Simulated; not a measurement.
# CHNa (singlet): one geometry, many settings at angle Na2–C1–H3 = 154.5°

What do other methods and options give for CHNa (singlet) at this geometry, and how long do they take?

The runs use an electronic-structure code, Gaussian basis; the settings change from run to run.

30 further runs of the same task are left out: 16 for a known fault of the program, 10 that didn't finish, 4 set aside as unsound or not needed. Runs told in other sessions of the task aren't counted.

### Step 1. The geometry

The geometry derives from a PBE0/def2-TZVP stationary point (not a proven minimum). One angle is set to the value named; bond lengths are kept.

3 atoms, charge 0, spin multiplicity 1.

Atoms are counted from 1 here; the program's logs count them from 0.

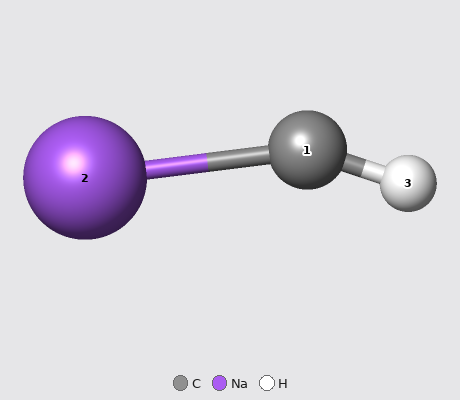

The structure; carbon grey, sodium purple, hydrogen white; atoms are numbered from 1 in the order of the file.

As a file:

```
C     0.0000   -0.0191    0.4772
Na    0.0000   -0.7227   -1.7746
H     0.0000    0.7418    1.2974
```

### Step 2. CCSD on RHF/6-31G

in.yaml

```yaml
crystal:
  periodic: [false, false, false]
  atoms:
    - {symbol: C, position_ang: [0.000000, -0.019116, 0.477181]}
    - {symbol: Na, position_ang: [0.000000, -0.722734, -1.774624]}
    - {symbol: H, position_ang: [0.000000, 0.741849, 1.297443]}
basis:
  gaussian: {orbitals: 6-31G, fitting: {mean_field: def2-universal-jkfit}}
magnetization: {spin_polarized: false}
correlation: {method: ccsd, electrons: all}
accuracy: high
```

Started as:

```sh
> dft run in.yaml --threads 1 --pin off --events-out ev --progress --plain --max-ram 2393MiB
```

The program printed, cut to the lines that bear on the results:

```text
Functional definition: HF
  name "HF"
  cite "Fock, Z. Phys. 61, 126 (1930) doi:10.1007/BF01340294"
  parent pbe
[...]
205 factors; integrals over basis functions are off by at most 5.2e-2 eV
[...]
mean field -5444.45531636 eV, -200.0800424917 hartree, gradient 2.3e-8 eV, S^2 0.000000; 6 other end points of the search recorded, 0 dependent functions left out; unrestricted orbitals would lower it
determinant -5444.45531636 eV, -200.0800424917 hartree, with singles and doubles -5447.04338424 eV, -200.1751522321 hartree
determinant -5444.29840268 eV, -200.0742760203 hartree, with singles and doubles -5446.84922592 eV, -200.1680170457 hartree
determinant -5444.45531636 eV, -200.0800424917 hartree, with singles and doubles -5447.07263522 eV, -200.1762271859 hartree
determinant -5444.29840268 eV, -200.0742760203 hartree, with singles and doubles -5446.88845787 eV, -200.1694587930 hartree
unrestricted determinant -5445.67590887 eV, -200.1248984391 hartree, S^2 1.0005
reference -5444.45531636 eV, -200.0800424917 hartree; 9, 9 occupied and 15, 15 virtual orbitals, 205 factors
second order -2.03598903 eV of doubles, -0.00000000 eV of singles
cycle   1  -2.61732085 eV  change   -2.0e-6 eV  update   4.8e-6
[...]
cycle  23  -2.61733295 eV  change  -5.7e-10 eV  update   1.3e-9
Total energy: -5447.07264930 eV, -200.1762277035 hartree
```

It took 0.96 s on 1 thread of Arm Neoverse N1, shared host.

From the report: correlation -2.6173 eV; T1 0.038; largest double amplitude 0.15.

### Step 3. HF/def2-SVPD

in.yaml: that of step 2 with these lines changed.

```diff
@@ -7,5 +7,5 @@
 basis:
-  gaussian: {orbitals: 6-31G, fitting: {mean_field: def2-universal-jkfit}}
+  gaussian: {orbitals: def2-SVPD}
 magnetization: {spin_polarized: false}
-correlation: {method: ccsd, electrons: all}
-accuracy: high
+hamiltonian: {xc: hf}
+output: {orbitals: {seedname: orbitals}}
```

Launched as before.

The program printed:

```text
Functional definition: HF
  name "HF"
  cite "Fock, Z. Phys. 61, 126 (1930) doi:10.1007/BF01340294"
  parent pbe
  exchange = exact_x
  correlation = 0
548 factors; their error is unknown
mean field evaluation 1: about -5441.7570 eV, gradient 1.4e1 eV
mean field evaluation 2: about -5442.4028 eV, gradient 5.6e0 eV
mean field evaluation 4: about -5442.5177 eV, gradient 2.3e-1 eV
mean field evaluation 8: about -5442.8841 eV, gradient 2.3e-4 eV
mean field evaluation 16: about -5442.8841 eV, gradient 2.3e-5 eV
mean field evaluation 32: about -5442.7218 eV, gradient 1.2e-1 eV
mean field evaluation 64: about -5442.8841 eV, gradient 2.9e-6 eV
mean field -5442.88406119 eV, -200.0222999293 hartree, gradient 2.9e-6 eV, S^2 0.000000; 3 other end points of the search recorded, 0 dependent functions left out
reference -5442.88406119 eV, -200.0222999293 hartree; 9, 9 occupied and 37, 37 virtual orbitals, 548 factors
Total energy: -5442.88406119 eV, -200.0222999293 hartree
```

It took 0.51 s on 1 thread of Arm Neoverse N1, shared host.

### Step 4. FCI/6-31G

in.yaml: that of step 3 with these lines changed.

```diff
@@ -7,5 +7,4 @@
 basis:
-  gaussian: {orbitals: def2-SVPD}
-magnetization: {spin_polarized: false}
-hamiltonian: {xc: hf}
-output: {orbitals: {seedname: orbitals}}
+  gaussian: {orbitals: 6-31G}
+correlation: {method: fci, electrons: outside_noble_gas}
+accuracy: high
```

Same command.

The program printed, cut to the lines that bear on the results:

```text
Functional definition: HF
  name "HF"
  cite "Fock, Z. Phys. 61, 126 (1930) doi:10.1007/BF01340294"
  parent pbe
[...]
507 factors; integrals over basis functions are off by at most 4.1e-9 eV
[...]
mean field -5444.45555258 eV, -200.0800511728 hartree, gradient 1.7e-8 eV, S^2 0.000000; 6 other end points of the search recorded, 0 dependent functions left out; unrestricted orbitals would lower it
[...]
determinant -5444.45555258 eV, -200.0800511728 hartree, with singles and doubles -5446.96966881 eV, -200.1724432400 hartree
determinant -5444.29866674 eV, -200.0742857246 hartree, with singles and doubles -5446.77871225 eV, -200.1654257158 hartree
determinant -5444.45555258 eV, -200.0800511728 hartree, with singles and doubles -5447.00440327 eV, -200.1737197081 hartree
determinant -5444.29866674 eV, -200.0742857246 hartree, with singles and doubles -5446.82192560 eV, -200.1670137772 hartree
unrestricted determinant -5445.67638569 eV, -200.1249159621 hartree, S^2 1.0005
6 core orbitals not correlated: weight in the atoms' cores, before any rotation towards them, 1.000 or more for the frozen orbitals, at most 0.000 for the correlated occupied ones
reference -5444.45555258 eV, -200.0800511728 hartree; 3, 3 occupied and 15, 15 virtual orbitals, 507 factors
state -5447.20191419 eV, -200.1809781005 hartree
Total energy: -5447.20191419 eV, -200.1809781005 hartree
```

It took 6 s on 1 thread of Arm Neoverse N1, shared host.

From the report: 336,128 determinants, symmetry A'.

### Step 5. MRCISD+Q(4,3)/6-31G

in.yaml: that of step 4 with these lines changed.

```diff
@@ -8,3 +8,3 @@
   gaussian: {orbitals: 6-31G}
-correlation: {method: fci, electrons: outside_noble_gas}
+correlation: {method: fic_mrcisd_q, electrons: all, active_space: {window: {electrons: 4, orbitals: 3}}}
 accuracy: high
```

Same command.

The program printed, cut to the lines that bear on the results:

```text
Functional definition: HF
  name "HF"
  cite "Fock, Z. Phys. 61, 126 (1930) doi:10.1007/BF01340294"
  parent pbe
[...]
507 factors; integrals over basis functions are off by at most 4.1e-9 eV
[...]
mean field -5444.45555258 eV, -200.0800511728 hartree, gradient 1.7e-8 eV, S^2 0.000000; 6 other end points of the search recorded, 0 dependent functions left out; unrestricted orbitals would lower it
reference -5444.45555258 eV, -200.0800511728 hartree; 9, 9 occupied and 15, 15 virtual orbitals, 507 factors
state -5445.02882976 eV, -200.1011187206 hartree
contracted CI cycle   1: correlation 0.00000000 eV, 0.0000000000 hartree, residual 1.06e1 eV
contracted CI cycle   2: correlation -1.78676866 eV, -0.0656625372 hartree, residual 2.78e0 eV
contracted CI cycle   3: correlation -1.96342742 eV, -0.0721546270 hartree, residual 1.21e0 eV
contracted CI cycle   4: correlation -2.00350855 eV, -0.0736275811 hartree, residual 5.25e-1 eV
[...]
contracted CI cycle  14: correlation -2.08855853 eV, -0.0767531104 hartree, residual 4.77e-4 eV
contracted CI cycle  15: correlation -2.08855854 eV, -0.0767531106 hartree, residual 2.16e-4 eV
contracted CI cycle  16: correlation -2.08855854 eV, -0.0767531106 hartree, residual 9.42e-5 eV
contracted CI cycle  17: correlation -2.08855854 eV, -0.0767531106 hartree, residual 4.67e-5 eV
contracted CI cycle  18: correlation -2.08855854 eV, -0.0767531106 hartree, residual 1.85e-5 eV
contracted CI cycle  19: correlation -2.08855854 eV, -0.0767531106 hartree, residual 7.65e-6 eV
contracted CI cycle  20: correlation -2.08855854 eV, -0.0767531106 hartree, residual 2.96e-6 eV
state -5445.01704360 eV, -200.1006855873 hartree; corrected -5447.26062308 eV, -200.1831356122 hartree
state -5445.01704360 eV, -200.1006855873 hartree; corrected -5447.26062308 eV, -200.1831356122 hartree
WARN: the results are in doubt because another end's mean lies 0.012 eV lower, and its corrected mean 0.085 eV higher
Total energy: -5447.26062308 eV, -200.1831356122 hartree
In doubt: another end's mean lies 0.012 eV lower, and its corrected mean 0.085 eV higher
```

Wall time 2.9 s (1 thread of Arm Neoverse N1, shared host).

From the report: 5 determinants; active occupations 2.00, 1.26, 0.74. The program marks this result as in doubt; its last lines say why.

### Step 6. CCSD(T) on UHF/6-31G

in.yaml: that of step 5 with these lines changed.

```diff
@@ -8,3 +8,6 @@
   gaussian: {orbitals: 6-31G}
-correlation: {method: fic_mrcisd_q, electrons: all, active_space: {window: {electrons: 4, orbitals: 3}}}
-accuracy: high
+magnetization: {spin_polarized: true, initial_magnetization: 0}
+hamiltonian: {pseudopotentials: {relativity: none}}
+correlation: {method: ccsd_t, electrons: outside_noble_gas}
+scf: {lower_state_search: off}
+output: {forces: true}
```

Same command.

The program printed, cut to the lines that bear on the results:

```text
Functional definition: HF
  name "HF"
  cite "Fock, Z. Phys. 61, 126 (1930) doi:10.1007/BF01340294"
  parent pbe
[...]
291 factors; integrals over basis functions are off by at most 2.7e-4 eV
[...]
mean field -5445.67620592 eV, -200.1249093558 hartree, gradient 2.2e-9 eV, S^2 1.000460; 3 other end points of the search recorded, 0 dependent functions left out
6 core orbitals not correlated: weight in the atoms' cores, before any rotation towards them, 1.000 or more for the frozen orbitals, at most 0.000 for the correlated occupied ones
reference -5445.67620592 eV, -200.1249093558 hartree; 3, 3 occupied and 15, 15 virtual orbitals, 291 factors
second order -1.63931024 eV of doubles, -0.00000000 eV of singles
cycle   1  -1.91396667 eV  change   -2.7e-1 eV  update   7.1e-2
[...]
cycle  12  -2.49439598 eV  change   -1.7e-9 eV  update   1.4e-9
perturbative correction -0.24120139 eV, -0.0088639877 hartree
[...]
Total energy: -5448.41180330 eV, -200.2254407050 hartree
Atom 0 at     0.000000    -0.019116     0.477181 Å, force    -0.000000     0.006404    -0.678126 eV/Å
Atom 1 at     0.000000    -0.722734    -1.774624 Å, force     0.000000     0.119907     0.607438 eV/Å
Atom 2 at     0.000000     0.741849     1.297443 Å, force     0.000000    -0.126311     0.070688 eV/Å
Dipole moment:     0.000000    -0.344535    -1.385850 e Å
Checks for a lower state left out: starts, cluster_reference, orbital_swaps, neighbouring_geometries, increment
```

It took 1.7 s on 1 thread of Arm Neoverse N1, shared host.

From the report: ⟨S²⟩ of the determinant 1.000 (pure singlet: 0.00); correlation -2.7356 eV; T1 0.031; largest double amplitude 0.32. The determinant of CCSD(T) (⟨S²⟩ 1.00) is far from a pure spin state, so its energy mixes those of several spin states; high orders of coupled cluster remove much of that, low ones don't.

### Step 7. MP2 on RHF/6-31G

in.yaml

```yaml
crystal:
  periodic: [false, false, false]
  atoms:
    - {symbol: C, position_ang: [0.000000, -0.019116, 0.477181]}
    - {symbol: Na, position_ang: [0.000000, -0.722734, -1.774624]}
    - {symbol: H, position_ang: [0.000000, 0.741849, 1.297443]}
basis:
  gaussian: {orbitals: 6-31G}
magnetization: {spin_polarized: false}
correlation: {method: mp2, electrons: valence}
```

Launched as before.

The program printed, cut to the lines that bear on the results:

```text
Functional definition: HF
  name "HF"
  cite "Fock, Z. Phys. 61, 126 (1930) doi:10.1007/BF01340294"
  parent pbe
[...]
291 factors; integrals over basis functions are off by at most 2.7e-4 eV
[...]
mean field -5444.45537941 eV, -200.0800448088 hartree, gradient 3.2e-6 eV, S^2 0.000000; 6 other end points of the search recorded, 0 dependent functions left out; unrestricted orbitals would lower it
[...]
unrestricted determinant -5445.67620590 eV, -200.1249093547 hartree, S^2 1.0005
2 core orbitals not correlated: weight in the atoms' cores, before any rotation towards them, 1.000 or more for the frozen orbitals, at most 0.000 for the correlated occupied ones
reference -5444.45537941 eV, -200.0800448088 hartree; 7, 7 occupied and 15, 15 virtual orbitals, 291 factors
second order -2.00506798 eV of doubles, -0.00000000 eV of singles
Total energy: -5446.46044739 eV, -200.1537296981 hartree
```

Wall time 0.36 s (1 thread of Arm Neoverse N1, shared host).

### Step 8. CCSDT(Q)/B/def2-mTZVP

in.yaml: that of step 7 with these lines changed.

```diff
@@ -7,4 +7,6 @@
 basis:
-  gaussian: {orbitals: 6-31G}
+  gaussian: {orbitals: def2-mTZVP}
 magnetization: {spin_polarized: false}
-correlation: {method: mp2, electrons: valence}
+hamiltonian: {xc: {name: r2SCAN}}
+correlation: {method: ccsdt_q_b, electrons: outside_noble_gas}
+scf: {lower_state_search: off}
```

Launched as before.

The program printed, cut to the lines that bear on the results:

```text
Functional definition: r2SCAN
  name "r2SCAN"
  cite "Furness, Kaplan, Ning, Perdew & Sun, J. Phys. Chem. Lett. 11, 8208 (2020) doi:10.1021/acs.jpclett.0c02405"
  cite "Furness, Kaplan, Ning, Perdew & Sun, J. Phys. Chem. Lett. 11, 9248 (2020) doi:10.1021/acs.jpclett.0c03077"
  parent r2scan
[...]
622 factors; integrals over basis functions are off by at most 2.6e-7 eV
[...]
mean field -5462.29147368 eV, -200.7355091834 hartree, gradient 8.6e-6 eV, S^2 0.000000; 0 other end points of the search recorded, 0 dependent functions left out
6 core orbitals not correlated: weight in the atoms' cores, before any rotation towards them, 1.000 or more for the frozen orbitals, at most 0.000 for the correlated occupied ones
reference -5445.25273800 eV, -200.1093471965 hartree; 3, 3 occupied and 27, 27 virtual orbitals, 622 factors
second order -3.22280248 eV of doubles, -0.12413363 eV of singles
cycle   1  -3.53285640 eV  change   -1.9e-1 eV  update   9.5e-2
[...]
cycle  33  -4.07477297 eV  change   -2.8e-8 eV  update   1.7e-7
perturbative correction -0.03534966 eV, -0.0012990759 hartree
Total energy: -5449.36286062 eV, -200.2603914169 hartree
Checks for a lower state left out: stability, starts, cluster_reference, orbital_swaps, neighbouring_geometries, increment
```

Run time: 4.7 s. Hardware: 1 thread of Arm Neoverse N1, shared host.

From the report: correlation -4.1101 eV; T1 0.030; largest double amplitude 0.32. The orbitals are Kohn-Sham ones, so correlation energy and T1 don't compare with those on Hartree-Fock orbitals.

### Step 9. MRCISD+Q(6,4)/6-31G

in.yaml

```yaml
crystal:
  periodic: [false, false, false]
  atoms:
    - {symbol: C, position_ang: [0.000000, -0.019116, 0.477181]}
    - {symbol: Na, position_ang: [0.000000, -0.722734, -1.774624]}
    - {symbol: H, position_ang: [0.000000, 0.741849, 1.297443]}
basis:
  gaussian: {orbitals: 6-31G}
correlation: {method: fic_mrcisd_q, electrons: valence, active_space: {window: {electrons: 6, orbitals: 4}, states: [{multiplicity: 1, weights: [0.5, 1]}]}}
accuracy: high
```

The command is unchanged.

The program printed, cut to the lines that bear on the results:

```text
Functional definition: HF
  name "HF"
  cite "Fock, Z. Phys. 61, 126 (1930) doi:10.1007/BF01340294"
  parent pbe
[...]
507 factors; integrals over basis functions are off by at most 4.1e-9 eV
[...]
mean field -5444.45555258 eV, -200.0800511728 hartree, gradient 1.7e-8 eV, S^2 0.000000; 6 other end points of the search recorded, 0 dependent functions left out; unrestricted orbitals would lower it
reference -5444.45555258 eV, -200.0800511728 hartree; 9, 9 occupied and 15, 15 virtual orbitals, 507 factors
state -5445.01732101 eV, -200.1006957818 hartree
state -5445.00516305 eV, -200.1002489851 hartree
contracted CI cycle   1: correlation 0.00000000 eV, 0.0000000000 hartree, residual 1.04e1 eV
contracted CI cycle   2: correlation -1.90951802 eV, -0.0701734930 hartree, residual 2.03e0 eV
contracted CI cycle   3: correlation -2.02880158 eV, -0.0745570829 hartree, residual 1.00e0 eV
[...]
contracted CI cycle  11: correlation -2.05014768 eV, -0.0753415377 hartree, residual 2.25e-3 eV
contracted CI cycle  12: correlation -2.05014779 eV, -0.0753415417 hartree, residual 9.00e-4 eV
contracted CI cycle  13: correlation -2.05014781 eV, -0.0753415423 hartree, residual 3.16e-4 eV
contracted CI cycle  14: correlation -2.05014781 eV, -0.0753415424 hartree, residual 1.30e-4 eV
contracted CI cycle  15: correlation -2.05014781 eV, -0.0753415424 hartree, residual 5.97e-5 eV
contracted CI cycle  16: correlation -2.05014781 eV, -0.0753415424 hartree, residual 2.61e-5 eV
contracted CI cycle  17: correlation -2.05014781 eV, -0.0753415424 hartree, residual 1.08e-5 eV
contracted CI cycle  18: correlation -2.05014781 eV, -0.0753415424 hartree, residual 4.55e-6 eV
contracted CI cycle  19: correlation -2.05014781 eV, -0.0753415424 hartree, residual 1.53e-6 eV
state -5445.00516305 eV, -200.1002489851 hartree; corrected -5447.20084721 eV, -200.1809388898 hartree
Total energy: -5447.21121714 eV, -200.1813199776 hartree
```

Wall time 1.8 s (1 thread of Arm Neoverse N1, shared host).

From the report: 10 determinants; active occupations (of the averaged states) 2.00, 2.00, 1.09, 0.91.

### Step 10. CISD/def2-SVPD

in.yaml

```yaml
crystal:
  periodic: [false, false, false]
  atoms:
    - {symbol: C, position_ang: [0.000000, -0.019116, 0.477181]}
    - {symbol: Na, position_ang: [0.000000, -0.722734, -1.774624]}
    - {symbol: H, position_ang: [0.000000, 0.741849, 1.297443]}
basis:
  gaussian: {orbitals: def2-SVPD}
correlation: {active_space: {ras: {orbitals: [3, 0, 37], electrons: 6, max_holes: 2, max_particles: 2}, fixed_orbitals: true}}
output: {forces: true}
```

Launched as before.

The program printed, cut to the lines that bear on the results:

```text
Functional definition: HF
  name "HF"
  cite "Fock, Z. Phys. 61, 126 (1930) doi:10.1007/BF01340294"
  parent pbe
[...]
444 factors; integrals over basis functions are off by at most 3.6e-4 eV
[...]
mean field -5442.88479454 eV, -200.0223268794 hartree, gradient 3.0e-6 eV, S^2 0.000000; 6 other end points of the search recorded, 0 dependent functions left out
reference -5442.88479454 eV, -200.0223268794 hartree; 9, 9 occupied and 37, 37 virtual orbitals, 444 factors
state -5446.67060543 eV, -200.1614528635 hartree
[...]
Total energy: -5446.67060543 eV, -200.1614528635 hartree
Atom 0 at     0.000000    -0.019116     0.477181 Å, force     0.000000    -0.192774    -0.089365 eV/Å
Atom 1 at     0.000000    -0.722734    -1.774624 Å, force    -0.000000     0.240187     0.442274 eV/Å
Atom 2 at     0.000000     0.741849     1.297443 Å, force    -0.000000    -0.047413    -0.352909 eV/Å
Dipole moment:    -0.000000    -0.526437    -1.394320 e Å
```

It took 2.6 s on 1 thread of Arm Neoverse N1, shared host.

From the report: 9,268 determinants.

### Step 11. All runs side by side

Where basis and cores are those of an earlier FCI/6-31G run (-5447.2019 eV), and the records show the same count of frozen orbitals and kind of state, the miss against it is given; a blank cell means that this couldn't be shown. † marks a result that the program doubts.

```
                                       level         correlated  functions  energy (eV)  from FCI (meV)    time
                           CCSD on RHF/6-31G                all         24   -5447.0726                  0.96 s
                                HF/def2-SVPD                            46   -5442.8841                  0.51 s
                                   FCI/6-31G  outside noble gas         24   -5447.2019             0.0     6 s
                       MRCISD+Q(4,3)/6-31G †                all         24   -5447.2606                   2.9 s
                        CCSD(T) on UHF/6-31G  outside noble gas         24   -5448.4118                   1.7 s
                            MP2 on RHF/6-31G            valence         24   -5446.4604                  0.36 s
  CCSDT(Q)/B/def2-mTZVP (on r2SCAN orbitals)  outside noble gas         36   -5449.3629                   4.7 s
MRCISD+Q(6,4)/6-31G (mean of several states)            valence         24   -5447.2112                   1.8 s
                              CISD/def2-SVPD  outside noble gas         46   -5446.6706                   2.6 s
```

### Step 12. Outcome

| quantity | value |
| --- | --- |
| runs | 9 |
| quickest | MP2 on RHF/6-31G, 0.36 s |
| slowest | FCI/6-31G, 6 s |

Total energies in different bases, with other cores or another treatment of relativity can't be set against each other. FCI/6-31G took 17 times as long as MP2 on RHF/6-31G; the jobs differ in more than the method.
